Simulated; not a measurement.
System: PI₂, space group P-1 (No. 2).

The given structure:
```yaml
crystal:
  lattice:
    - [4.45409, -0.04779, 0.01932]
    - [1.07276, 6.98084, 0.01225]
    - [1.99302, 0.87860, 7.04024]
  atoms:
    - { symbol: P, position: [0.60477, 0.14073, 0.96238] }
    - { symbol: P, position: [0.39523, 0.85927, 0.03762] }
    - { symbol: I, position: [0.43872, 0.22779, 0.66137] }
    - { symbol: I, position: [0.56128, 0.77221, 0.33863] }
    - { symbol: I, position: [0.18100, 0.30839, 0.19531] }
    - { symbol: I, position: [0.81900, 0.69161, 0.80469] }
```

Method: Born effective charges by linear response at the zone centre, in units of the proton charge, Cartesian axes of the given cell; DFT, r2SCAN, plane waves, PAW. Level: r2SCAN, no spin polarisation.

```json
{"setting": "periodic directions", "value": "3"}
{"setting": "potentials", "value": "PAW"}
{"setting": "wave cutoff", "value": "500 eV"}
{"setting": "k mesh", "value": "6×4×4"}
```

Predict the mean Born effective charge of each atom. The cases: P 1; P 2; I 1; I 2; I 3; I 4.

P 1 and P 2 share the largest size, 1.19 e, and the charges add up to 0.00 e. P 1 and P 2 are equally anisotropic; for P 1: its diagonal components run from 0.78 to 1.68 e.

```tsv
atom	mean Born effective charge (e)	Born charge xx (e)	Born charge zz (e)
P 1	1.19	0.781	1.676
P 2	1.19	0.781	1.676
I 1	-0.57	-0.435	-0.828
I 2	-0.57	-0.435	-0.828
I 3	-0.62	-0.346	-0.849
I 4	-0.62	-0.346	-0.849
```

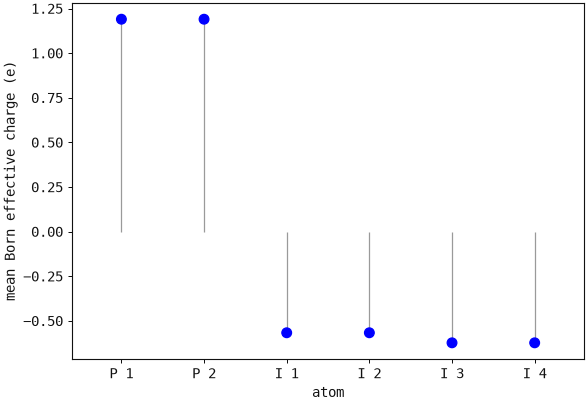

Cost: the run behind this (6 atoms in its input) took 2.2 min (wall time) on 4 threads of AMD EPYC 9R45 (Zen 5), with a peak memory of 4.2 GiB. Launch command: `dft run input.yaml --threads 4 --pin off --max-ram 5529MiB --backend cpu --events-out ev --progress --plain --runs-dir out`. The host was shared, and the program was a development build.
